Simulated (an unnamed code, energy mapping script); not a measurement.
# GdIn: energy mapping under PBE+35 % on-site EXX

Wanted: the magnetic order of GdIn, its couplings and an estimate of its ordering temperature, by PBE+35 % on-site EXX.

Method: PBE with 35 % exact exchange on Gd f, ortho-atomic projectors; plane waves, collinear spin, no spin–orbit coupling, in the unnamed code.

### Step 1. The starting structure

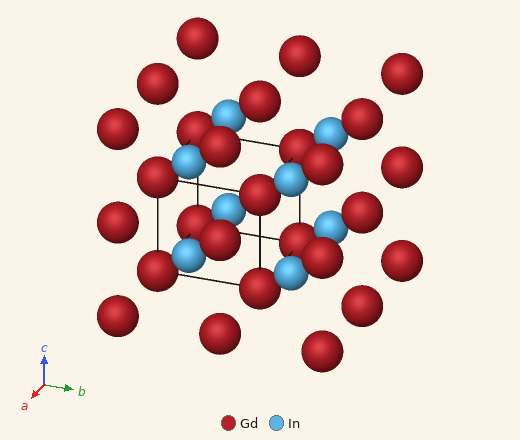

The cell as given, from a free direction (gadolinium red, indium blue). 2×2×2 cells are drawn. Some periodic images of atoms are drawn too.

Exact exchange inside the open shell alone is meant to stand in for a hybrid functional at about the cost of a +U run; the other states stay uncorrected.

### Step 2. Parallel start in cell A (4 atoms)

Each cell gets its own parallel run on the same mesh, so that most of the mesh error cancels in the differences.

Contents of input.yaml:

```yaml
crystal:
  lattice:
    - [3.83, 0.0, 0.0]
    - [0.0, 3.83, 3.64]
    - [0.0, -3.83, 3.64]
  atoms:
    - { symbol: Gd, position: [0.0, 0.0, 0.0], spin: 7.0 }
    - { symbol: Gd, position: [0.0, 0.5, 0.5], spin: 7.0 }
    - { symbol: In, position: [0.5, 0.5, 0.0] }
    - { symbol: In, position: [0.5, 0.0, 0.5] }
magnetization:
  spin_polarized: true
kpoints:
  mp_grid: { grid: [10, 8, 8] }
hamiltonian:
  xc: pbe
  hubbard:
    sites: [{ species: Gd, l: f, exx: { coeff: 0.35 } }]
    projectors: ortho-atomic
scf:
  occupations: { method: fermi_dirac, width: 0.1 }
output:
  eigenvalues: true
```

Started as:

```
> dft run input.yaml --threads 4 --pin off --max-ram 8192MiB --backend cpu --events-out ev --progress --plain --runs-dir out
```

Numbers of over 12 decimals in the logs are rounded to 6 here.

The program printed:

```text
Engine: dft, aarch64-unknown-linux-gnu
Pseudopotentials: kind: paw
Pseudopotential: Gd, paw, valence charge 18, recommended cutoff 420 eV (normal), Gd.paw
Pseudopotential: In, paw, valence charge 13, recommended cutoff 420 eV (normal), In.paw
Functional definition: PBE
  parameter kappa = 0.804
  parameter beta = 0.066725
  exchange = pbe_x(kappa = kappa, mu = beta*pi^2/3)
  correlation = pbe_c(beta = beta)
Crystal: 4 atoms, lattice volume = 106.790 Å³
Basis set: ecut = 420 eV, 2085 PW (Γ)
Bands: 46, of which v1, the nominal top of the filled ones, is band 31 counted from 1 (30 counted from 0)
Symmetry: 16 space group operations
Space group: P4/mmm (ITA 123), of the structure as read, at distance tolerance 4.7e-5 Å
Magnetic group: BNS 123.339 (UNI 999), of the structure as read, at distance tolerance 4.7e-5 Å
k-points: 126 of 640
Non-local potential: Gd, projectors of the file, l = 0: 3, l = 1: 2, l = 2: 2, l = 3: 3
Non-local potential: In, projectors of the file, l = 0: 2, l = 1: 2, l = 2: 2, l = 3: 2
PAW form: soft (Blöchl's): semilocal exchange-correlation on the pseudo side does not see the compensation charge
PAW one-centre angular grid: Gd, 590 points (default); XC on 64 Gauss nodes
PAW one-centre angular grid: In, 590 points (default); XC on 64 Gauss nodes
Initial density: superposition of atomic densities (chi_scale 0.1, normalization cell)
Starting moments: Σ|m| = 14 μB on 2 of 4 sites
Initial wavefunctions: pseudopotential atomic-orbital guess
Functional: x = pbe(κ = 0.804, μ = 0.219515), c = pbe(β = 0.066725)
SCF iter   1: F=—  HF=-29820.694097 eV  |F-HF|=—  |Δ(HF+E_count)|=         —  Δρ=2.37e-1 (↑1.84e-1 ↓2.37e-1)  dr2=3.19e0  dr2_m=4.32e1  M=15.543 μB ∫|m|=15.615 μB  β_m=1.00  ethr=3.10e-3  ⟨swp⟩=6.7  Hψ=41432  notcnv=0  defer=1
preconditioner: auto → Kerker (q_TF=auto, 2.492 Å⁻¹)  [metal: Δε(μ)=0.001 eV  Ē_g=13.904 eV  σ=0.100 eV  W_gap=0.00  n_scr=30 (ndim 8)  ℏωp=27.4 eV  f_vac=0.000  D(μ)=3.35/eV (n_scr^D=22)]
spin=Collinear: Kerker preconditioning applied to the charge; magnetization (m = ρ↑ − ρ↓) channel mixes plain (no charge-response kernel on spin).
SCF iter   2: F=—  HF=-29812.417709 eV  |F-HF|=—  |Δ(HF+E_count)|=    8.28e0  Δρ=3.47e-2 (↑9.78e-3 ↓3.47e-2)  dr2=1.22e0  dr2_m=3.36e-1  M=15.075 μB ∫|m|=15.250 μB  β_m=0.30  ethr=3.10e-3  ⟨swp⟩=2.8  Hψ=27162  notcnv=0  defer=402
SCF iter   3: F=—  HF=-29819.486769 eV  |F-HF|=—  |Δ(HF+E_count)|=    7.07e0  Δρ=1.81e-2 (↑1.52e-2 ↓1.81e-2)  dr2=1.25e-1  dr2_m=2.48e-1  M=15.039 μB ∫|m|=15.214 μB  β_m=0.30  ethr=1.98e-3  ⟨swp⟩=3.2  Hψ=24558  notcnv=0  defer=369
SCF iter   4: F=—  HF=-29822.633104 eV  |F-HF|=—  |Δ(HF+E_count)|=    3.15e0  Δρ=1.34e-2 (↑1.34e-2 ↓1.03e-2)  dr2=2.25e-2  dr2_m=1.33e-1  M=14.993 μB ∫|m|=15.173 μB  β_m=1.00  ethr=2.02e-4  ⟨swp⟩=2.8  Hψ=26071  notcnv=0  defer=331
SCF iter   5: F=—  HF=-29823.799128 eV  |F-HF|=—  |Δ(HF+E_count)|=    1.17e0  Δρ=4.15e-3 (↑4.15e-3 ↓1.52e-3)  dr2=1.47e-2  dr2_m=2.58e-3  M=14.880 μB ∫|m|=15.073 μB  β_m=0.30  ethr=3.62e-5  ⟨swp⟩=2.7  Hψ=22673  notcnv=0  defer=305
SCF iter   6: F=—  HF=-29824.588497 eV  |F-HF|=—  |Δ(HF+E_count)|=   7.89e-1  Δρ=2.51e-3 (↑2.51e-3 ↓1.43e-3)  dr2=6.96e-3  dr2_m=1.03e-3  M=14.858 μB ∫|m|=15.052 μB  β_m=0.30  ethr=2.37e-5  ⟨swp⟩=2.2  Hψ=22220  notcnv=0  defer=278
SCF iter   7: F=—  HF=-29824.977077 eV  |F-HF|=—  |Δ(HF+E_count)|=   3.89e-1  Δρ=1.43e-3 (↑1.43e-3 ↓6.51e-4)  dr2=1.15e-3  dr2_m=8.61e-4  M=14.835 μB ∫|m|=15.029 μB  β_m=0.30  ethr=1.12e-5  ⟨swp⟩=2.3  Hψ=22115  notcnv=0  defer=247
SCF iter   8: F=—  HF=-29825.167196 eV  |F-HF|=—  |Δ(HF+E_count)|=   1.90e-1  Δρ=9.18e-4 (↑9.18e-4 ↓7.28e-4)  dr2=3.53e-5  dr2_m=6.49e-4  M=14.823 μB ∫|m|=15.017 μB  β_m=0.30  ethr=1.86e-6  ⟨swp⟩=2.1  Hψ=19724  notcnv=0  defer=231
SCF iter   9: F=—  HF=-29825.265056 eV  |F-HF|=—  |Δ(HF+E_count)|=   9.79e-2  Δρ=7.80e-4 (↑6.76e-4 ↓7.80e-4)  dr2=7.39e-5  dr2_m=4.99e-4  M=14.812 μB ∫|m|=15.006 μB  β_m=0.30  ethr=5.70e-8  ⟨swp⟩=3.0  Hψ=26757  notcnv=0  defer=213
SCF iter  10: F=—  HF=-29825.313271 eV  |F-HF|=—  |Δ(HF+E_count)|=   4.82e-2  Δρ=8.88e-4 (↑8.88e-4 ↓5.95e-4)  dr2=1.32e-4  dr2_m=5.18e-4  M=14.802 μB ∫|m|=14.997 μB  β_m=0.30  ethr=5.70e-8  ⟨swp⟩=2.7  Hψ=26427  notcnv=0  defer=209
SCF iter  11: F=—  HF=-29825.337632 eV  |F-HF|=—  |Δ(HF+E_count)|=   2.44e-2  Δρ=6.07e-4 (↑5.45e-4 ↓6.07e-4)  dr2=6.03e-6  dr2_m=3.23e-4  M=14.796 μB ∫|m|=14.991 μB  β_m=0.30  ethr=5.70e-8  ⟨swp⟩=2.7  Hψ=21784  notcnv=0  defer=201
SCF iter  12: F=—  HF=-29825.349781 eV  |F-HF|=—  |Δ(HF+E_count)|=   1.21e-2  Δρ=5.23e-4 (↑4.77e-4 ↓5.23e-4)  dr2=3.25e-6  dr2_m=2.44e-4  M=14.791 μB ∫|m|=14.985 μB  β_m=0.30  ethr=9.72e-9  ⟨swp⟩=3.3  Hψ=27822  notcnv=0  defer=196
SCF iter  13: F=—  HF=-29825.355824 eV  |F-HF|=—  |Δ(HF+E_count)|=   6.04e-3  Δρ=4.35e-4 (↑3.90e-4 ↓4.35e-4)  dr2=3.59e-6  dr2_m=1.66e-4  M=14.786 μB ∫|m|=14.981 μB  β_m=0.30  ethr=5.23e-9  ⟨swp⟩=3.0  Hψ=25738  notcnv=0  defer=196
Mixer restart at iter 13: flushing history
spin-set hold released at iteration 13 (site moments contracting): the magnetisation degrees of freedom join the quasi-Newton model from the next iteration; the mixer history was flushed
SCF iter  14: F=—  HF=-29825.358860 eV  |F-HF|=—  |Δ(HF+E_count)|=   3.04e-3  Δρ=3.57e-4 (↑3.19e-4 ↓3.57e-4)  dr2=2.66e-6  dr2_m=1.11e-4  M=14.783 μB ∫|m|=14.977 μB  β_m=0.65  ethr=5.23e-9  ⟨swp⟩=2.3  Hψ=19998  notcnv=0  defer=193
SCF iter  15: F=—  HF=-29825.361973 eV  |F-HF|=—  |Δ(HF+E_count)|=   3.11e-3  Δρ=1.12e-4 (↑1.12e-4 ↓6.40e-5)  dr2=3.63e-6  dr2_m=7.40e-6  M=14.772 μB ∫|m|=14.966 μB  β_m=0.76  ethr=4.29e-9  ⟨swp⟩=3.1  Hψ=29484  notcnv=0  defer=193
SCF iter  16: F=—  HF=-29825.361983 eV  |F-HF|=—  |Δ(HF+E_count)|=   9.80e-6  Δρ=3.19e-5 (↑3.19e-5 ↓3.11e-5)  dr2=3.25e-7  dr2_m=8.93e-7  M=14.770 μB ∫|m|=14.963 μB  β_m=0.80  ethr=4.29e-9  ⟨swp⟩=2.4  Hψ=19803  notcnv=0  defer=193
SCF iter  17: F=—  HF=-29825.361986 eV  |F-HF|=—  |Δ(HF+E_count)|=   3.40e-6  Δρ=2.44e-5 (↑2.44e-5 ↓1.42e-5)  dr2=5.86e-7  dr2_m=2.95e-7  M=14.768 μB ∫|m|=14.962 μB  β_m=0.75  ethr=5.24e-10  ⟨swp⟩=2.9  Hψ=20845  notcnv=0  defer=193
SCF iter  18: F=—  HF=-29825.361987 eV  |F-HF|=—  |Δ(HF+E_count)|=   8.95e-7  Δρ=1.38e-5 (↑1.38e-5 ↓8.57e-6)  dr2=1.53e-7  dr2_m=1.10e-7  M=14.768 μB ∫|m|=14.961 μB  β_m=0.87  ethr=5.24e-10  ⟨swp⟩=2.1  Hψ=19640  notcnv=0  defer=193
SCF iter  19: F=-29825.361988 eV  HF=-29825.361988 eV  |F-HF|=1.81e-8  |Δ(HF+E_count)|=   5.57e-7  Δρ=3.50e-6 (↑3.50e-6 ↓2.32e-6)  dr2=1.05e-8  dr2_m=6.97e-9  M=14.767 μB ∫|m|=14.960 μB  ethr=1.61e-10  ⟨swp⟩=7.2  Hψ=41170  notcnv=0
SCF 1 converged in 19 iterations: F = -29825.361988 eV  dr2 = 1.05e-8
  greatest PAW one-centre occupation: 0.999 electrons in one spin orbital (limit 2), on the Gd atom at site 1 (counted from 0), in its partial waves of l = 0
SCF converged after 19 iterations
Magnetization: 14.7666 μB (38.3833 up, 23.6167 down)
Absolute magnetization: 14.9579 μB (∫|ρ↑−ρ↓|, with the PAW one-centre terms)
Spin contamination: 0.0573 ħ² per cell (⟨S²⟩ above its minimum at these occupations)
Per-site moments (μB) at R_I (Å): [(7.232737, 1.345967), (7.232737, 1.345967), (-0.036419, 1.345967), (-0.036419, 1.345967)]
Free energy (F): -29825.361988 eV
Harris-Foulkes:  -29825.361988 eV  (|F-HF|=1.81e-8)
Internal energy: -29825.269747 eV  (E = F + TS)
E sigma→0 (E₀):  -29825.315867 eV
Entropy (-TS):   -0.092240 eV (-23.060 meV/atom)
Fermi energy:    12.979491 eV
--- Per-component energies (eV) ---
  E_band       = -46.431572
  E_kinetic    = 1298.561776
  E_local      = -6029.417116  (includes V_loc(G=0)·N_el)
  E_nonlocal   = 1299.516989
  E_hartree    = 2455.554297
  E_xc         = -902.323088
  E_vxc        = -711.104576  (∫ρ·V_xc dr)
  E_hubbard    = 36.564739  (on-site DFT+U / exact-exchange correction)
  E_vhub       = -12.452250  (the Hubbard potential's part of the band-sum identity)
  E_paw        = -21200.210286  (= ΣΔE_a)
  E_vpaw       = -802.651377  (= ΣTr[D̂ρ^β])
  E_aug_tail   = 0.000052  (compensation charges beyond the density's cutoff)
  E_ewald      = -6783.517110
  E_smearing   = -0.092240  (= −TS)
  E_closure    = -0.000000  (closes the sum)
  Σ components = -29825.361988   (vs F -29825.361988, Δ=0.00e0)
--- On-site exact exchange (per corrected site; eV) ---
  site 0 (l=f): alpha=0.3500 dc=exchange radial=all-electron (raw norm 1.0000)  F^k = [28.8515, 13.3966, 8.3459, 5.9879]  J_bar=1.0809  alpha(F0-J_bar)=9.7197
           E_x^HF=-123.392184  E_dc=-175.627526  alpha(E_x^HF-E_dc)=18.282369
  site 1 (l=f): alpha=0.3500 dc=exchange radial=all-electron (raw norm 1.0000)  F^k = [28.8515, 13.3966, 8.3459, 5.9879]  J_bar=1.0809  alpha(F0-J_bar)=9.7197
           E_x^HF=-123.392184  E_dc=-175.627526  alpha(E_x^HF-E_dc)=18.282369
--- Band table (eV; the first three rows and the last of 252) ---
  k-point 0 ↑: bands = [... 27 lower, 6.6152, 6.6238, 6.6246, 6.6358, 6.6458, 6.6564, 7.7276, 11.6430, ... 11 higher]
  k-point 1 ↑: bands = [... 27 lower, 6.6140, 6.6223, 6.6225, 6.6357, 6.6443, 6.6551, 7.6971, 11.2130, ... 11 higher]
  k-point 2 ↑: bands = [... 27 lower, 6.6178, 6.6190, 6.6205, 6.6353, 6.6398, 6.6514, 7.5160, 10.7721, ... 11 higher]
  k-point 125 ↓: bands = [... 27 lower, 14.7557, 14.7648, 14.7687, 14.8205, 14.8891, 14.9046, 14.9231, 15.4521, ... 11 higher]
Occupation matrices written to <dir>
```

Wall time 39 s (4 threads of Arm Neoverse V2, shared host); peak memory 1.2 GiB; 2.4 min of CPU time.

Spin moment in the sphere by atom:

```
atom  spin moment in the sphere (μB)
 Gd1                            7.23
 Gd2                            7.23
 In3                           -0.04
 In4                           -0.04
```

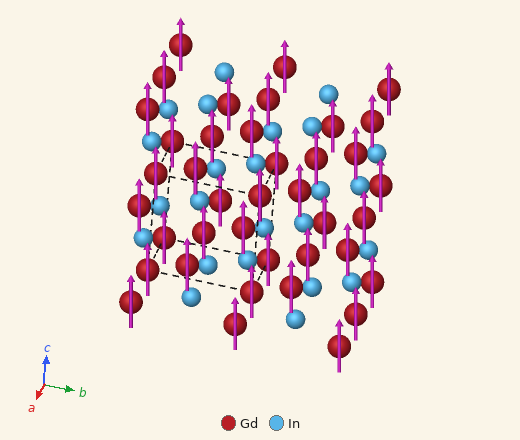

Spin moment in the sphere as arrows, the longest 7.23 μB. Up and down stand for the sign. Arrows give size and sign along the axis of quantisation, drawn up and down the page. 2×2×2 cells are drawn. Some periodic images of atoms are drawn too.

The run ends ferromagnetic.

### Step 3. Run 2 (compensated +−; cell A, 4 atoms)

This order reverses 2 of the 2 neighbours at 3.64 Å, 2 of the 4 neighbours at 3.83 Å and 4 of the 8 neighbours at 5.28 Å, counted for an average magnetic atom.

input.yaml, as its differences from that of step 2:

```diff
@@ -7,3 +7,3 @@
     - { symbol: Gd, position: [0.0, 0.0, 0.0], spin: 7.0 }
-    - { symbol: Gd, position: [0.0, 0.5, 0.5], spin: 7.0 }
+    - { symbol: Gd, position: [0.0, 0.5, 0.5], spin: -7.0 }
     - { symbol: In, position: [0.5, 0.5, 0.0] }
```

The program printed:

```text
[...]
Crystal: 4 atoms, lattice volume = 106.790 Å³
Basis set: ecut = 420 eV, 2085 PW (Γ)
Bands: 46, of which v1, the nominal top of the filled ones, is band 31 counted from 1 (30 counted from 0)
Symmetry: 8 space group operations
[...]
k-points: 126 of 640
[...]
Starting moments: Σ|m| = 14 μB on 2 of 4 sites
Starting magnetic order: antiferromagnet; a translation exchanges its spin sublattices: spin-degenerate at every k-point
[...]
SCF iter   1: F=—  HF=-29820.837402 eV  |F-HF|=—  |Δ(HF+E_count)|=         —  Δρ=2.12e-1 (↑2.12e-1 ↓2.12e-1)  dr2=3.16e0  dr2_m=4.33e1  M=0.000 μB ∫|m|=15.424 μB  β_m=1.00  ethr=3.10e-3  ⟨swp⟩=5.8  Hψ=43143  notcnv=0  defer=20
[...]
SCF iter  18: F=-29825.348911 eV  HF=-29825.348911 eV  |F-HF|=7.20e-8  |Δ(HF+E_count)|=   5.65e-7  Δρ=6.95e-6 (↑6.95e-6 ↓6.94e-6)  dr2=6.23e-8  dr2_m=4.11e-8  M=-0.000 μB ∫|m|=14.866 μB  ethr=1.61e-10  ⟨swp⟩=2.9  Hψ=42280  notcnv=0
SCF 1 converged in 18 iterations: F = -29825.348911 eV  dr2 = 6.23e-8
[...]
SCF converged after 18 iterations
Magnetization: -0.0000 μB (31.0000 up, 31.0000 down)
Absolute magnetization: 14.8701 μB (∫|ρ↑−ρ↓|, with the PAW one-centre terms)
[...]
Per-site moments (μB) at R_I (Å): [(7.211256, 1.345967), (-7.211257, 1.345967), (2.5745658078440465e-10, 1.345967), (2.5745527338627764e-10, 1.345967)]
Free energy (F): -29825.348911 eV
[...]
Internal energy: -29825.277956 eV  (E = F + TS)
E sigma→0 (E₀):  -29825.313433 eV
Entropy (-TS):   -0.070955 eV (-17.739 meV/atom)
Fermi energy:    12.954833 eV
[...]
--- On-site exact exchange (per corrected site; eV) ---
[...]
E_x^HF=-123.393095  E_dc=-175.614133  alpha(E_x^HF-E_dc)=18.277363
[...]
E_x^HF=-123.393095  E_dc=-175.614133  alpha(E_x^HF-E_dc)=18.277363
--- Band table (eV; the first three rows and the last of 252) ---
  k-point 0 ↑: bands = [... 27 lower, 11.7377, 12.0313, 12.2291, 12.5286, 12.9967, 14.6044, 14.6647, 14.6706, ... 11 higher]
  k-point 1 ↑: bands = [... 27 lower, 11.3622, 11.9208, 12.4367, 12.5140, 13.3220, 14.5532, 14.5671, 14.6554, ... 11 higher]
  k-point 2 ↑: bands = [... 27 lower, 10.9341, 11.9970, 12.3888, 12.5441, 13.6969, 14.2605, 14.2766, 14.6420, ... 11 higher]
  k-point 125 ↓: bands = [... 27 lower, 11.5244, 11.7513, 11.9679, 12.0371, 12.3943, 12.6450, 14.7293, 14.7641, ... 11 higher]
Occupation matrices written to <dir>
```

The job ended after 38 s (4 threads; peak memory 1.3 GiB).

Spin moment in the sphere by atom:

```
atom  spin moment in the sphere (μB)
 Gd1                            7.21
 Gd2                           -7.21
 In3                            0.00
 In4                            0.00
```

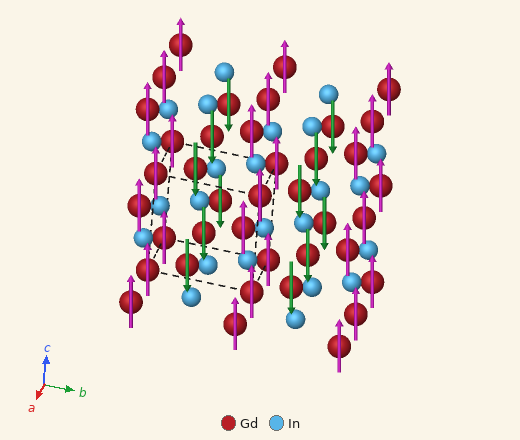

Spin moment in the sphere as arrows, the longest 7.21 μB. Up and down stand for the sign. Arrows give size and sign along the axis of quantisation, drawn up and down the page. The two directions have two colours. 2×2×2 cells are drawn. Some periodic images of atoms are drawn too.

The run ends antiferromagnetic, 1.22 meV a magnetic atom above the parallel order of its cell (energies taken at zero occupation width, not the printed F).

### Step 4. Run 3 (parallel; cell B, 4 atoms)

A new cell needs its own zero of energy.

This run holds the same structure in another cell (a 3.830 → 5.284 Å, β 90.0 → 118.3°, γ 90.0 → 118.3°).

input.yaml, the sections that differ from step 3:

```yaml
crystal:
  lattice:
    - [3.83, 0.0, 3.64]
    - [0.0, -3.83, -3.64]
    - [0.0, 3.83, -3.64]
  atoms:
    - { symbol: Gd, position: [0.0, 0.5, 0.5], spin: 7.0 }
    - { symbol: Gd, position: [0.0, 0.0, 0.0], spin: 7.0 }
    - { symbol: In, position: [0.5, 0.25, 0.75] }
    - { symbol: In, position: [0.5, 0.75, 0.25] }
kpoints:
  mp_grid: { grid: [10, 10, 10] }
# magnetization, hamiltonian, scf, output: as in step 3
```

The program printed:

```text
[...]
Crystal: 4 atoms, lattice volume = 106.790 Å³
Basis set: ecut = 420 eV, 2085 PW (Γ)
Bands: 46, of which v1, the nominal top of the filled ones, is band 31 counted from 1 (30 counted from 0)
Symmetry: 32 space group operations
[...]
k-points: 102 of 1000
[...]
Starting moments: Σ|m| = 14 μB on 2 of 4 sites
[...]
k-point 1 ↑: bands = [... 27 lower, 6.6129, 6.6243, 6.6361, 6.6370, 6.6400, 6.6412, 9.5225, 10.3064, ... 11 higher]
  k-point 2 ↑: bands = [... 27 lower, 6.6149, 6.6221, 6.6316, 6.6334, 6.6357, 6.6380, 8.8012, 10.5370, ... 11 higher]
  k-point 101 ↓: bands = [... 27 lower, 14.7490, 14.7493, 14.7493, 14.8561, 14.8602, 14.8602, 14.9151, 14.9802, ... 11 higher]
Occupation matrices written to <dir>
[key lines of the parts left out:]
SCF converged after 19 iterations
Magnetization: 14.7495 μB (38.3748 up, 23.6252 down)
Free energy (F): -29825.363160 eV
Fermi energy:    12.980026 eV
```

Elapsed: 34 s, on 4 threads; peak memory 1.1 GiB; 2.1 min of CPU time.

The run ends ferromagnetic. For each magnetic atom its energy differs from the parallel run of the first cell by -1.00 meV, an error that one common reference would have brought in.

### Step 5. Order 4: compensated +−, cell B of 4 atoms

This order reverses 2 of the 2 neighbours at 3.64 Å, 4 of the 4 neighbours at 3.83 Å and 0 of the 8 neighbours at 5.28 Å, counted for an average magnetic atom.

input.yaml, as its differences from that of step 4:

```diff
@@ -7,3 +7,3 @@
     - { symbol: Gd, position: [0.0, 0.5, 0.5], spin: 7.0 }
-    - { symbol: Gd, position: [0.0, 0.0, 0.0], spin: 7.0 }
+    - { symbol: Gd, position: [0.0, 0.0, 0.0], spin: -7.0 }
     - { symbol: In, position: [0.5, 0.25, 0.75] }
```

The program printed:

```text
[...]
Crystal: 4 atoms, lattice volume = 106.790 Å³
Basis set: ecut = 420 eV, 2085 PW (Γ)
Bands: 46, of which v1, the nominal top of the filled ones, is band 31 counted from 1 (30 counted from 0)
Symmetry: 16 space group operations
[...]
k-points: 102 of 1000
[...]
Starting moments: Σ|m| = 14 μB on 2 of 4 sites
[...]
k-point 1 ↑: bands = [... 27 lower, 10.4474, 10.4513, 11.4464, 12.4917, 12.5269, 14.5027, 14.5973, 14.6610, ... 11 higher]
  k-point 2 ↑: bands = [... 27 lower, 10.6770, 10.6999, 12.4443, 12.5233, 12.5434, 13.9656, 14.5640, 14.6167, ... 11 higher]
  k-point 101 ↓: bands = [... 27 lower, 8.9565, 11.7491, 11.7491, 12.3874, 13.1079, 13.3450, 13.3450, 14.7843, ... 11 higher]
Occupation matrices written to <dir>
[key lines of the parts left out:]
SCF converged after 17 iterations
Magnetization: -0.0000 μB (31.0000 up, 31.0000 down)
Free energy (F): -29825.333556 eV
Fermi energy:    12.950993 eV
```

Elapsed: 32 s, on 4 threads; peak memory 1.1 GiB; 2.1 min of CPU time.

The run ends antiferromagnetic, 10.67 meV a magnetic atom above the parallel order of its cell (energies taken at zero occupation width, not the printed F).

(Part 1 of 2 ends here.)

[Logs and program files are shortened in this print: banners, set-up blocks, solver, clock and traceback lines can be left out without a mark of their own.]

[Logs are printed without paths, hosts, clocks, repeated set-up lines and the standing remarks that a program may print on its own settings, such as how far it seeks lower states.]

[Hosts, paths, dates, database ids (printed as entryN), source tags and the programs' standing remarks are cut or masked in the printed files.]

[Where a cell is said to come from a database of computed structures, the database is the Materials Project.]
